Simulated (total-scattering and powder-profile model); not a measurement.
# Reading crystallite size from peak widths: Li₂Ca

Li₂Ca (space group Fd3̄m, No. 227); a = 8.856 Å. The lines were simulated for Cu Kα₁ and Kα₂ radiation with everything equal but the crystallites: large ones, ones of 100 nm and 20 nm, and ones with a microstrain of 0.2 %. The left panel shows the shape that the simulation gives one line, without its neighbours; the right one shows the widths of all lines. All widths are those of the Kα₁ line alone; the Kα₂ line beside it widens the peak that is measured.

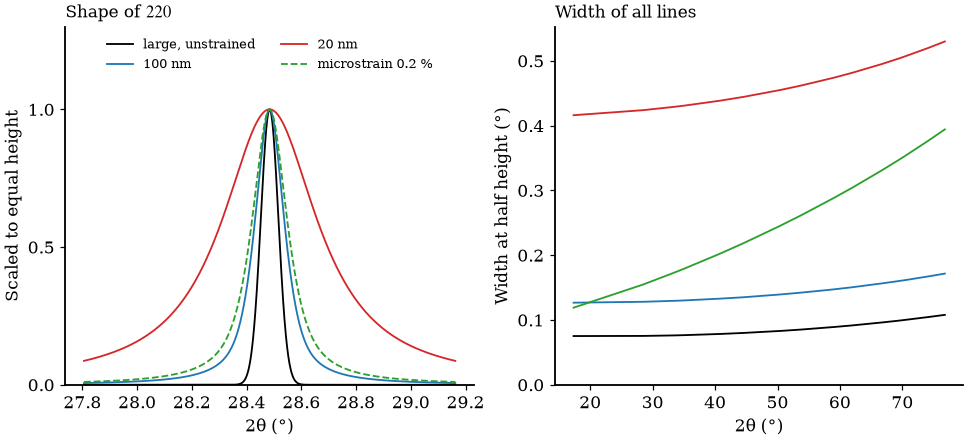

(220) at 28.5° is 0.075° wide for large, unstrained crystallites, which is the instrument's share, and 0.424° for crystallites of 20 nm. Scherrer's formula D = 0.9λ/(β cos θ), with the difference of 0.349° as β, gives 24 nm against the 20 nm put in; the two widths don't simply add, since the instrument's part is Gaussian and that of the size Lorentzian. Microstrain, a spread of the lattice constants, broadens lines by 4ε tan θ and so acts most at high angles (0.119° to 0.394° wide over this range at 0.2 %), while the size broadens them by 1/cos θ, nearly evenly at low angles. That difference tells the two apart.
